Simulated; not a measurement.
# MoS2: the cost of one run

Program: an electronic-structure code. Level of theory: DFT r²SCAN+U (U = 4 eV, J = 0.7 eV on Mo d), plane waves, PAW. These are calculated values, not measurements.

The COD entry's cell or inner coordinates are ideal or old and differ from later refinements, so a difference from it is no clean test against experiment.

### Step 1. The starting structure

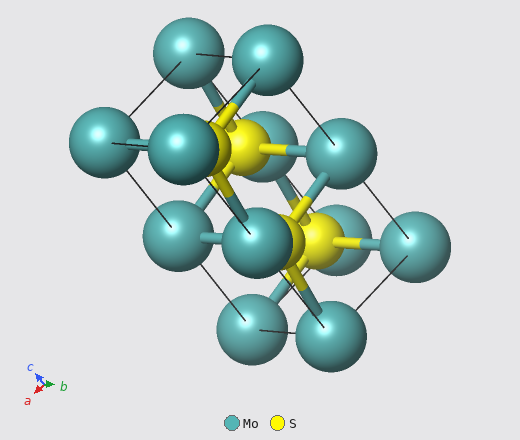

The starting structure, seen slightly off an axis (molybdenum teal, sulfur yellow). Atoms on the faces are drawn again on the opposite ones.

Coordinates:

```
CELL_PARAMETERS angstrom
1.58550 0.91539 6.11500
-1.58550 0.91539 6.11500
0.00000 -3.66156 12.23000
ATOMIC_POSITIONS crystal
Mo 0.00000 0.00000 0.00000
S 0.75000 0.75000 0.37500
S 0.25000 0.25000 0.12500
Mo 0.00000 0.00000 0.50000
S 0.75000 0.75000 0.87500
S 0.25000 0.25000 0.62500
```

Magnetic order typed: antiferromagnetic, doubled cell 0 0 1/2.

### Step 2. From atoms, symmetry kept, no search

Input file input.yaml:

```yaml
crystal:
  lattice:
    - [1.58550029, 0.91538902, 6.11499825]
    - [-1.58550029, 0.91538902, 6.11499825]
    - [0.0, -3.66155608, 12.2299965]
  atoms:
    - { symbol: Mo, position: [0.0, 0.0, 0.0], spin: 2.0 }
    - { symbol: S, position: [0.75, 0.75, 0.375] }
    - { symbol: S, position: [0.25, 0.25, 0.125] }
    - { symbol: Mo, position: [0.0, 0.0, 0.5], spin: -2.0 }
    - { symbol: S, position: [0.75, 0.75, 0.875] }
    - { symbol: S, position: [0.25, 0.25, 0.625] }
basis:
  ecutwfc: 500
  ecutrho_ratio: 4
kpoints:
  mp_grid: { grid: [7, 7, 4] }
hamiltonian:
  xc: r2scan
  hubbard:
    sites:
      - { site: 0, l: d, u: 4.0, j: 0.7 }
      - { site: 3, l: d, u: 4.0, j: 0.7 }
scf:
  occupations: { method: gaussian, width: 0.05 }
  lower_state_search: "off"
  max_iter: 150
output:
  forces: true
  stress: true
  eigenvalues: true
  populations: true
  hubbard: { sites: [{ site: 0, l: d }, { site: 3, l: d }] }
magnetization:
  spin_polarized: true
```

Launch:

```
$ dft run input.yaml --threads 8 --pin off --max-ram 12288MiB --backend cpu --events-out ev --progress --plain --runs-dir out
```

Q: Estimate wall time and peak memory on 8 threads of Arm Neoverse V1, shared host.

About 23 s, with a peak of 2 GiB.
